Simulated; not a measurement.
# FePt (Tetraferroplatinum): easy axis and its convergence

Aim: the direction that the moments of FePt (Tetraferroplatinum) prefer, and how far the answer is converged.

Method: LDA; plane-wave spin-polarised DFT, collinear, default PAW files, self-consistent single point.

### Step 1. The starting structure

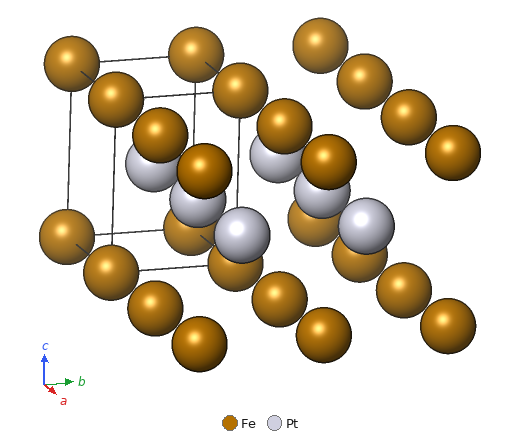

The starting structure, seen slightly off an axis (iron orange, platinum light grey). 3×2×1 cells are drawn. Some periodic images of atoms are drawn too.

### Step 2. The magnetic state

The anisotropy is taken about the ferromagnetic state from the start «ferro +», the lowest with moments of 4 typed orders that finished; other orders were not tried. Wavevectors q are in fractions of the reciprocal vectors of the smallest cell of the crystal, not of the conventional one.

The input, input.yaml:

```yaml
crystal:
  lattice:
    - [2.7235, 0.0, 0.0]
    - [0.0, 2.7235, 0.0]
    - [0.0, 0.0, 3.72]
  atoms:
    - { symbol: Fe, position: [0.0, 0.0, 0.0], spin: 2.8 }
    - { symbol: Pt, position: [0.5, 0.5, 0.5] }
magnetization:
  spin_polarized: true
kpoints:
  mp_grid: { grid: [12, 12, 10] }
hamiltonian:
  xc: lda
scf:
  occupations: { method: fermi_dirac, width: 0.1 }
  lower_state_search: "off"
checkpoint:
  write: ground.run
  compress: false
  write_wavefunctions: false
  write_every: 100000
```

Started as:

```
dft run input.yaml --threads 4 --pin off --max-ram 8192MiB --backend cpu --events-out ev --progress --plain --runs-dir out
```

Numbers of over 12 decimals in the logs are rounded to 6 here.

Log:

```text
Engine: dft, x86_64-unknown-linux-gnu
Pseudopotentials: kind: paw
Pseudopotential: Fe, paw, valence charge 16, recommended cutoff 420 eV (normal), Fe.paw
Pseudopotential: Pt, paw, valence charge 18, recommended cutoff 420 eV (normal), Pt.paw
Functional definition: SPW92
  exchange = slater_x
  correlation = pw_c
Crystal: 2 atoms, lattice volume = 27.593 Å³
Basis set: ecut = 420 eV, 545 PW (Γ)
Bands: 23, of which v1, the nominal top of the filled ones, is band 17 counted from 1 (16 counted from 0)
Symmetry: 16 space group operations
Space group: P4/mmm (ITA 123), of the structure as read, at distance tolerance 3.0e-5 Å
Magnetic group: BNS 123.339 (UNI 999), of the structure as read, at distance tolerance 3.0e-5 Å
k-points: 168 of 1440
Non-local potential: Fe, projectors of the file, l = 0: 3, l = 1: 2, l = 2: 3, l = 3: 1
Non-local potential: Pt, projectors of the file, l = 0: 3, l = 1: 2, l = 2: 2, l = 3: 1
PAW form: soft (Blöchl's): semilocal exchange-correlation on the pseudo side does not see the compensation charge
PAW frozen core: Fe, regenerated for the run's functional, and the local potential with it (the file was generated under x = pbe(κ = 0.804, μ = 0.219515), c = pbe(β = 0.066725))
PAW frozen core: Pt, regenerated for the run's functional, and the local potential with it (the file was generated under x = pbe(κ = 0.804, μ = 0.219515), c = pbe(β = 0.066725))
PAW one-centre angular grid: Fe, 590 points (default); XC on 64 Gauss nodes
PAW one-centre angular grid: Pt, 590 points (default); XC on 64 Gauss nodes
Initial density: superposition of atomic densities (chi_scale 0.1, normalization cell)
Starting moments: Σ|m| = 2.8 μB on 1 of 2 sites
Initial wavefunctions: pseudopotential atomic-orbital guess
Functional: x = slater, c = lda
SCF iter   1: F=—  HF=-16667.832549 eV  |F-HF|=—  |Δ(HF+E_count)|=         —  Δρ=2.16e-1 (↑9.42e-2 ↓2.16e-1)  dr2=3.60e1  dr2_m=1.91e0  M=1.519 μB ∫|m|=1.594 μB  β_m=0.30  ethr=3.10e-3  ⟨swp⟩=4.6  Hψ=28378  notcnv=0
preconditioner: auto → none  [metal: Δε(μ)=0.007 eV  Ē_g=9.358 eV  σ=0.100 eV  W_gap=0.02  n_scr=6 (ndim 8)  ℏωp=30.0 eV  f_vac=0.000  D(μ)=2.88/eV (n_scr^D=36)  sad-step TF]
SCF iter   2: F=—  HF=-16666.175107 eV  |F-HF|=—  |Δ(HF+E_count)|=    1.66e0  Δρ=1.17e-1 (↑8.67e-2 ↓1.17e-1)  dr2=7.84e0  dr2_m=1.50e-1  M=2.831 μB ∫|m|=2.857 μB  β_m=1.00  ethr=3.10e-3  ⟨swp⟩=3.0  Hψ=17939  notcnv=0  defer=47
SCF iter   3: F=—  HF=-16665.072795 eV  |F-HF|=—  |Δ(HF+E_count)|=    1.10e0  Δρ=3.95e-2 (↑1.69e-2 ↓3.95e-2)  dr2=2.50e-1  dr2_m=1.29e-1  M=3.045 μB ∫|m|=3.104 μB  β_m=1.00  ethr=3.10e-3  ⟨swp⟩=2.8  Hψ=17392  notcnv=0  defer=39
SCF iter   4: F=—  HF=-16665.056680 eV  |F-HF|=—  |Δ(HF+E_count)|=   1.61e-2  Δρ=1.35e-2 (↑9.00e-3 ↓1.35e-2)  dr2=5.60e-2  dr2_m=7.39e-3  M=3.100 μB ∫|m|=3.173 μB  β_m=1.00  ethr=7.36e-4  ⟨swp⟩=2.0  Hψ=11613  notcnv=0  defer=47
SCF iter   5: F=—  HF=-16665.113852 eV  |F-HF|=—  |Δ(HF+E_count)|=   5.72e-2  Δρ=4.22e-3 (↑1.69e-3 ↓4.22e-3)  dr2=5.33e-3  dr2_m=1.34e-3  M=3.123 μB ∫|m|=3.203 μB  β_m=0.30  ethr=1.65e-4  ⟨swp⟩=2.8  Hψ=13417  notcnv=0  defer=47
Mixer restart at iter 5: flushing history
spin-set hold released at iteration 5 (site moments contracting): the magnetisation degrees of freedom join the quasi-Newton model from the next iteration; the mixer history was flushed
SCF iter   6: F=—  HF=-16665.155106 eV  |F-HF|=—  |Δ(HF+E_count)|=   4.13e-2  Δρ=4.38e-3 (↑4.38e-3 ↓2.14e-3)  dr2=5.30e-3  dr2_m=1.60e-3  M=3.127 μB ∫|m|=3.211 μB  β_m=0.60  ethr=1.57e-5  ⟨swp⟩=2.0  Hψ=9397  notcnv=0  defer=47
SCF iter   7: F=—  HF=-16665.267416 eV  |F-HF|=—  |Δ(HF+E_count)|=   1.12e-1  Δρ=3.38e-2 (↑1.36e-2 ↓3.38e-2)  dr2=7.19e-1  dr2_m=3.46e-2  M=3.289 μB ∫|m|=3.374 μB  β_m=0.24  ethr=1.56e-5  ⟨swp⟩=2.3  Hψ=15313  notcnv=0  defer=47  recentre
SCF iter   8: F=—  HF=-16665.194735 eV  |F-HF|=—  |Δ(HF+E_count)|=   7.27e-2  Δρ=3.95e-3 (↑3.65e-3 ↓3.95e-3)  dr2=1.15e-4  dr2_m=3.60e-3  M=3.182 μB ∫|m|=3.273 μB  β_m=0.50  ethr=1.56e-5  ⟨swp⟩=2.0  Hψ=17656  notcnv=0  defer=49
SCF iter   9: F=—  HF=-16665.199767 eV  |F-HF|=—  |Δ(HF+E_count)|=   5.03e-3  Δρ=2.21e-3 (↑2.21e-3 ↓8.55e-4)  dr2=7.30e-4  dr2_m=4.88e-4  M=3.218 μB ∫|m|=3.316 μB  β_m=0.47  ethr=3.38e-7  ⟨swp⟩=2.5  Hψ=14421  notcnv=0  defer=49
SCF iter  10: F=—  HF=-16665.199795 eV  |F-HF|=—  |Δ(HF+E_count)|=   2.76e-5  Δρ=5.23e-4 (↑2.41e-4 ↓5.23e-4)  dr2=1.51e-4  dr2_m=1.59e-5  M=3.218 μB ∫|m|=3.317 μB  β_m=0.47  ethr=3.38e-7  ⟨swp⟩=2.0  Hψ=13511  notcnv=0  defer=49
SCF iter  11: F=—  HF=-16665.199785 eV  |F-HF|=—  |Δ(HF+E_count)|=   1.04e-5  Δρ=8.83e-5 (↑4.42e-5 ↓8.83e-5)  dr2=8.56e-7  dr2_m=9.31e-7  M=3.219 μB ∫|m|=3.317 μB  β_m=0.68  ethr=3.38e-7  ⟨swp⟩=1.2  Hψ=7880  notcnv=0  defer=49
SCF iter  12: F=—  HF=-16665.199784 eV  |F-HF|=—  |Δ(HF+E_count)|=   8.47e-8  Δρ=2.33e-5 (↑1.52e-5 ↓2.33e-5)  dr2=4.48e-8  dr2_m=8.10e-8  M=3.219 μB ∫|m|=3.317 μB  β_m=0.71  ethr=2.94e-10  ⟨swp⟩=1.7  Hψ=21376  notcnv=0
SCF iter  13: F=-16665.199784 eV  HF=-16665.199784 eV  |F-HF|=5.09e-9  |Δ(HF+E_count)|=   1.96e-8  Δρ=4.42e-6 (↑1.45e-6 ↓4.42e-6)  dr2=5.69e-9  dr2_m=1.52e-9  M=3.219 μB ∫|m|=3.317 μB  ethr=1.32e-10  ⟨swp⟩=1.0  Hψ=19915  notcnv=0
SCF 1 converged in 13 iterations: F = -16665.199784 eV  dr2 = 5.69e-9
[...]
SCF converged after 13 iterations
Magnetization: 3.2187 μB (18.6093 up, 15.3907 down)
Absolute magnetization: 3.3176 μB (∫|ρ↑−ρ↓|, with the PAW one-centre terms)
Spin contamination: 0.0714 ħ² per cell (⟨S²⟩ above its minimum at these occupations)
Per-site moments (μB) at R_I (Å): [(2.864407, 1.104416), (0.377568, 1.104416)]
Free energy (F): -16665.199784 eV
Harris-Foulkes:  -16665.199784 eV  (|F-HF|=5.09e-9)
Internal energy: -16665.147823 eV  (E = F + TS)
E sigma→0 (E₀):  -16665.173804 eV
Entropy (-TS):   -0.051961 eV (-25.981 meV/atom)
Fermi energy:    20.140635 eV
--- Per-component energies (eV) ---
  E_band       = -376.773254
  E_kinetic    = 985.083480
  E_local      = -3658.773969  (includes V_loc(G=0)·N_el)
  E_nonlocal   = 432.549129
  E_hartree    = 1456.568692
  E_xc         = -376.611312
  E_vxc        = -453.133267  (∫ρ·V_xc dr)
  E_paw        = -10484.655809  (= ΣΔE_a)
  E_vpaw       = -595.634766  (= ΣTr[D̂ρ^β])
  E_aug_tail   = 0.001000  (compensation charges beyond the density's cutoff)
  E_ewald      = -5020.174440
  E_core_change = 0.865405  (= ΣΔE_core)
  E_smearing   = -0.051961  (= −TS)
  E_closure    = 0.000000  (closes the sum)
  Σ components = -16665.199784   (vs F -16665.199784, Δ=0.00e0)
```

Wall time 10 s (4 threads of Intel Xeon Platinum 8259CL at 2.50GHz (Skylake/Cascade Lake), shared host); peak memory 0.48 GiB.

Site moment by atom:

| atom | site moment (μB) |
| --- | --- |
| Fe1 | 2.86 |
| Pt2 | 0.38 |

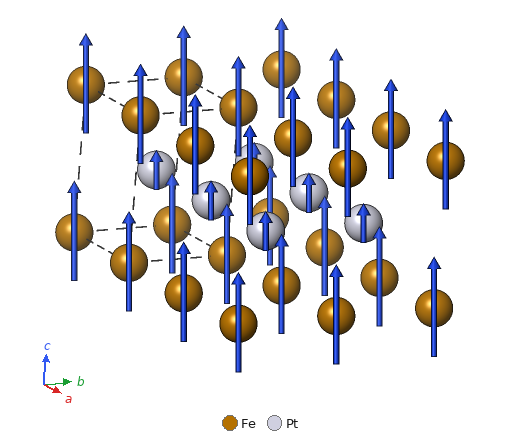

Site moment as arrows, the longest 2.86 μB. Up and down stand for the sign. Arrows give size and sign along the axis of quantisation, drawn up and down the page. Each arrow also spans its atom, so small moments look longer than they are. 3×2×1 cells are drawn. Some periodic images of atoms are drawn too.

### Step 3. Anisotropy on a 12×12×10 mesh

Without spin–orbit coupling the computed energy does not depend on the moments' direction. This run adds it in second variation and turns the moments along several directions.

input.yaml, the sections that differ from step 2:

```yaml
crystal:
  lattice:
    - [2.7235, 0.0, 0.0]
    - [0.0, 2.7235, 0.0]
    - [0.0, 0.0, 3.72]
  atoms:
    - { symbol: Fe, position: [0.0, 0.0, 0.0], spin: 2.9 }
    - { symbol: Pt, position: [0.5, 0.5, 0.5] }
output:
  eigenstates:
    nscf_kmesh: { grid: [12, 12, 10] }
    top_band: c34
    magnetocrystalline_anisotropy: {}
checkpoint:
  read: ground.run
# magnetization, kpoints, hamiltonian, scf: as in step 2
```

Log:

```text
Warning: checkpoint.read: spin seed differs: saved …, current …; the loaded state replaces the seed-built initial guess (but the starting_ns of a DFT+U solve that opens without the state's occupation matrices), so the run may converge into the producing seed's basin, or, where the symmetry group that follows from this deck's starting moments and starting_ns does not hold the saved magnetisation, lose that magnetisation at its first build. Where atoms have moved since the state was saved, this difference can also decide whether moments are moved with them. A self-consistent run of this deck without the state starts from its starting moments and, under a DFT+U term, its starting_ns
[...]
Crystal: 2 atoms, lattice volume = 27.593 Å³
Basis set: ecut = 420 eV, 545 PW (Γ)
Bands: 23, of which v1, the nominal top of the filled ones, is band 17 counted from 1 (16 counted from 0)
[... 1 set-up line left out ...]
[...]
k-points: 168 of 1440
[...]
Stability of the state it starts from, as read at its close in the collinear treatment: not read negative (Ritz values of 1 − χ₀K, real part plus size of imaginary part, from 0.63 to 0.70, by its mixing steps under the symmetry group of the SCF that read it); its run was given moments
Starting moments: Σ|m| = 2.9 μB on 1 of 2 sites; this step starts from the density that it was given
[...]
iter 1 solved again at ethr=2.32e-8 eV; its pass at ethr=3.10e-3 eV (dr2=7.88e-6 eV) is discarded
[...]
SCF iter   2: F=-16665.199784 eV  HF=-16665.199784 eV  |F-HF|=4.08e-8  |Δ(HF+E_count)|=   3.94e-9  Δρ=7.04e-6 (↑4.60e-6 ↓7.04e-6)  dr2=4.21e-8  dr2_m=7.33e-10  M=3.219 μB ∫|m|=3.317 μB  ethr=2.69e-11  ⟨swp⟩=4.8  Hψ=23387  notcnv=0
SCF 1 converged in 2 iterations: F = -16665.199784 eV  dr2 = 4.21e-8
[...]
NSCF: frozen V_eff on 168 k-points
Magnetocrystalline anisotropy: 0 of 168 k-points coupled
Magnetocrystalline anisotropy: 64 of 168 k-points coupled
Magnetocrystalline anisotropy: 128 of 168 k-points coupled
Magnetocrystalline anisotropy: 168 of 168 k-points coupled
SCF converged after 2 iterations
Magnetization: 3.2187 μB (18.6094 up, 15.3906 down)
Absolute magnetization: 3.3176 μB (∫|ρ↑−ρ↓|, with the PAW one-centre terms)
[...]
Per-site moments (μB) at R_I (Å): [(2.864447, 1.104416), (0.377560, 1.104416)]
Free energy (F): -16665.199784 eV
[...]
Internal energy: -16665.147824 eV  (E = F + TS)
E sigma→0 (E₀):  -16665.173804 eV
Entropy (-TS):   -0.051960 eV (-25.980 meV/atom)
Fermi energy:    20.140700 eV
[...]
--- Band table (eV; the first three rows and the last of 336) ---
  k-point 0 ↑: bands = [... 13 lower, 17.3154, 18.2005, 18.4181, 19.7029, 19.8712, 19.8712, 22.3546, 29.8871, ... 2 higher]
  k-point 1 ↑: bands = [... 13 lower, 17.2585, 18.2243, 18.3577, 19.6744, 19.7496, 19.7496, 21.7396, 30.6504, ... 2 higher]
  k-point 2 ↑: bands = [... 13 lower, 17.1040, 18.1886, 18.2916, 19.4209, 19.4209, 19.5951, 20.4028, 32.3987, ... 2 higher]
  k-point 167 ↓: bands = [... 13 lower, 18.7695, 18.7695, 20.7962, 21.0225, 21.9581, 27.7991, 27.7991, 28.5906, ... 2 higher]
```

The job ended after 16 s (4 threads; peak memory 0.52 GiB; 55 s of CPU time).

Read from the output:

```yaml
free_energy: -16665.1998 eV
magnetization: 3.219 μB
symmetry_operations: 16
final_state: ferromagnetic
kernel_scale: 1.003
goldstone_residual: 0.008614
uniaxial_constants_k1_k2: 2.727, 0.09026 meV
k1_k2_by_tetrahedra: 3.023, 0.07491 meV
```

Force theorem, second variation; meV a cell from the first direction. Anisotropy, by row:

| x | y | z | energy (meV) | energy tetrahedra (meV) | beyond first order (meV) | spread (meV) | spread tetrahedra (meV) | on atom Fe1 (meV) | on atom Pt2 (meV) |
| --- | --- | --- | --- | --- | --- | --- | --- | --- | --- |
| 0 | 0 | 1 | 0 | 0 | 0.001732 | 0 | 0 | 0 | 0 |
| 1 | 0 | 0 | 2.811 | 3.092 | 0.00197 | 1.679 | 3.739 | -0.7796 | 3.197 |
| 0.7071 | 0.7071 | 0 | 2.822 | 3.103 | 0.001667 | 1.403 | 3.31 | -0.7883 | 3.23 |
| 0.7071 | 0 | 0.7071 | 1.385 | 1.529 | 0.003194 | 0.836 | 1.865 | -0.3799 | 1.552 |

Energies count from the first direction. The columns «spread» are the scatter between sub-meshes. A cell here is the cell of the run, with 2 atoms. «Beyond first order» is the run's estimate of what its approximation leaves out. The last columns give the parts found on single atoms, which need not add up to the whole.

The directions spread over 2.82 meV a cell, the easiest of those tried, (0.00, 0.00, 1.00), lying 0° from the conventional c axis. The largest of the run's measures of uncertainty (scatter between sub-meshes where computed, gap between the sums, terms beyond first order) is 3.74 meV.

### Step 4. Anisotropy on a 18×18×14 mesh

Differences of this size are sensitive to the sampling, so the pass is repeated on another mesh.

Changes to input.yaml since step 3:

```diff
@@ -19,3 +19,3 @@
   eigenstates:
-    nscf_kmesh: { grid: [12, 12, 10] }
+    nscf_kmesh: { grid: [18, 18, 14] }
     top_band: c34
```

Log:

```text
[...]
Crystal: 2 atoms, lattice volume = 27.593 Å³
Basis set: ecut = 420 eV, 545 PW (Γ)
Bands: 23, of which v1, the nominal top of the filled ones, is band 17 counted from 1 (16 counted from 0)
[... 1 set-up line left out ...]
[...]
k-points: 168 of 1440
[...]
SCF iter   2: F=-16665.199784 eV  HF=-16665.199784 eV  |F-HF|=4.08e-8  |Δ(HF+E_count)|=   3.94e-9  Δρ=7.04e-6 (↑4.60e-6 ↓7.04e-6)  dr2=4.21e-8  dr2_m=7.33e-10  M=3.219 μB ∫|m|=3.317 μB  ethr=2.69e-11  ⟨swp⟩=4.8  Hψ=23387  notcnv=0
SCF 1 converged in 2 iterations: F = -16665.199784 eV  dr2 = 4.21e-8
[...]
Magnetocrystalline anisotropy: 0 of 440 k-points coupled
Magnetocrystalline anisotropy: 64 of 440 k-points coupled
[...]
Magnetocrystalline anisotropy: 440 of 440 k-points coupled
SCF converged after 2 iterations
Magnetization: 3.2187 μB (18.6094 up, 15.3906 down)
Absolute magnetization: 3.3176 μB (∫|ρ↑−ρ↓|, with the PAW one-centre terms)
[...]
Per-site moments (μB) at R_I (Å): [(2.864447, 1.104416), (0.377560, 1.104416)]
Free energy (F): -16665.199784 eV
[...]
Internal energy: -16665.147824 eV  (E = F + TS)
E sigma→0 (E₀):  -16665.173804 eV
Entropy (-TS):   -0.051960 eV (-25.980 meV/atom)
Fermi energy:    20.140700 eV
[...]
--- Band table (eV; the first three rows and the last of 336) ---
  k-point 0 ↑: bands = [... 13 lower, 17.3154, 18.2005, 18.4181, 19.7029, 19.8712, 19.8712, 22.3546, 29.8871, ... 2 higher]
  k-point 1 ↑: bands = [... 13 lower, 17.2585, 18.2243, 18.3577, 19.6744, 19.7496, 19.7496, 21.7396, 30.6504, ... 2 higher]
  k-point 2 ↑: bands = [... 13 lower, 17.1040, 18.1886, 18.2916, 19.4209, 19.4209, 19.5951, 20.4028, 32.3987, ... 2 higher]
  k-point 167 ↓: bands = [... 13 lower, 18.7695, 18.7695, 20.7962, 21.0225, 21.9581, 27.7991, 27.7991, 28.5906, ... 2 higher]
```

Wall time 24 s (4 threads); peak memory 0.91 GiB; 88 s of CPU time.

Numbers from this step:

```
free energy               : -16665.1998 eV
magnetization             : 3.219 μB
symmetry operations       : 16
final state               : ferromagnetic
kernel scale              : 1.005
Goldstone residual        : 0.008607
uniaxial constants K1, K2 : 2.650, 0.07296 meV
K1, K2 by tetrahedra      : 2.981, 0.09085 meV
```

Force theorem, second variation; meV a cell from the first direction. Anisotropy, by row:

| x | y | z | energy (meV) | energy tetrahedra (meV) | beyond first order (meV) | spread (meV) | spread tetrahedra (meV) | on atom Fe1 (meV) | on atom Pt2 (meV) |
| --- | --- | --- | --- | --- | --- | --- | --- | --- | --- |
| 0 | 0 | 1 | 0 | 0 | 0.001633 | 0 | 0 | 0 | 0 |
| 1 | 0 | 0 | 2.722 | 3.068 | 0.002131 | 0.5199 | 1.359 | -0.7804 | 3.127 |
| 0.7071 | 0.7071 | 0 | 2.724 | 3.076 | 0.001619 | 0.3783 | 1.2 | -0.7906 | 3.138 |
| 0.7071 | 0 | 0.7071 | 1.343 | 1.512 | 0.003151 | 0.2787 | 0.7333 | -0.3805 | 1.524 |

The directions spread over 2.72 meV a cell, the easiest of those tried, (0.00, 0.00, 1.00), lying 0° from the conventional c axis. The largest of the run's measures of uncertainty (scatter between sub-meshes where computed, gap between the sums, terms beyond first order) is 1.36 meV.

### Step 5. The meshes together

| mesh | range of energies (meV a cell) | easiest, from c (°) | time |
| --- | --- | --- | --- |
| 12×12×10 | 2.82 | 0 | 16 s |
| 18×18×14 | 2.72 | 0 | 24 s |

### Step 6. What came out

```
easiest direction tried            : (0.00, 0.00, 1.00)
angle of the lowest from c         : 0°
spread of the directions' energies : 2.72 meV a cell
```

In words: On the finest mesh the easiest of the directions tried lies 0° from the c axis, and turning to the hardest one tried costs 2.72 meV a cell of 2 atoms; the run's largest measure of uncertainty is 1.36 meV. Between the last two meshes the direction of the smeared sum stays and the size goes from 2.82 to 2.72 meV.

To bear in mind: The anisotropy comes from the force theorem. The anisotropy from dipole–dipole forces, which matters for large moments, is not included. The cell is a database entry; whether it is the phase that this substance takes at low temperature was not checked, so the results belong to this structure alone. The self-consistent state leaves out spin–orbit coupling, though moments sit on 4d or 5d atoms. The program's own search for lower states was off in the run that this rests on.

[Logs and program files are shortened in this print: banners, set-up blocks, solver, clock and traceback lines can be left out without a mark of their own.]

[Logs are printed without paths, hosts, clocks, repeated set-up lines and the standing remarks that a program may print on its own settings, such as how far it seeks lower states.]

[Hosts, paths, dates, database ids (printed as entryN), source tags and the programs' standing remarks are cut or masked in the printed files.]

[Where a cell is said to come from a database of computed structures, the database is the Materials Project.]
